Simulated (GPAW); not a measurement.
# SiC: electron bands

SiC (space group F4̄3m, No. 216), with a = 4.358 Å. These bands were calculated in GPAW with the PBE functional (a plane-wave cutoff of 600 eV). Dots are the computed points. Zero is the top of the valence band.

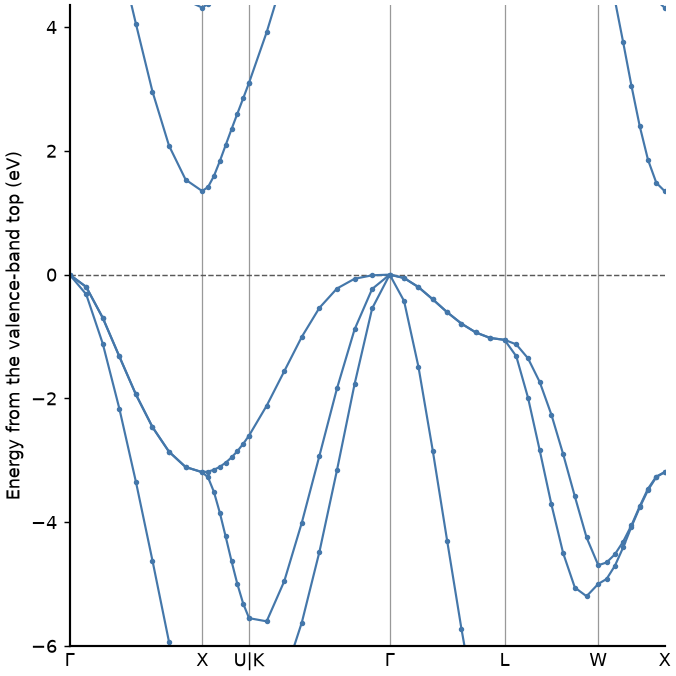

On the lines shown, the highest filled state is at Γ, the lowest empty one at X. The gap between them is 1.35 eV and indirect; the smallest vertical gap is 4.54 eV, at X. Gaps from PBE tend to fall short of measured ones, often by a third or more.

```
point  highest filled (eV)  lowest empty (eV)  difference (eV)
    Γ                 0.00               6.26             6.26
    X                −3.19               1.35             4.54
    U                −2.60               3.10             5.70
    K                −2.60               3.10             5.70
    L                −1.05               5.43             6.49
    W                −4.70               5.21             9.90
```

Some of these levels lie outside the frame of the plot.

Wall times in the study that this comes from, which may hold more runs than are used here (GPAW, PBE, SiC, 2 atoms, cutoff 600 eV), all on 4 MPI ranks of Arm Neoverse V1, shared host:

| run | k-mesh | wall time |
| --- | --- | --- |
| SCF | 10×10×10 | 5.8 s |
| bands | – | 5.4 s |

Each time is that of one step. Some steps read the files of earlier runs, which need not all be listed here.
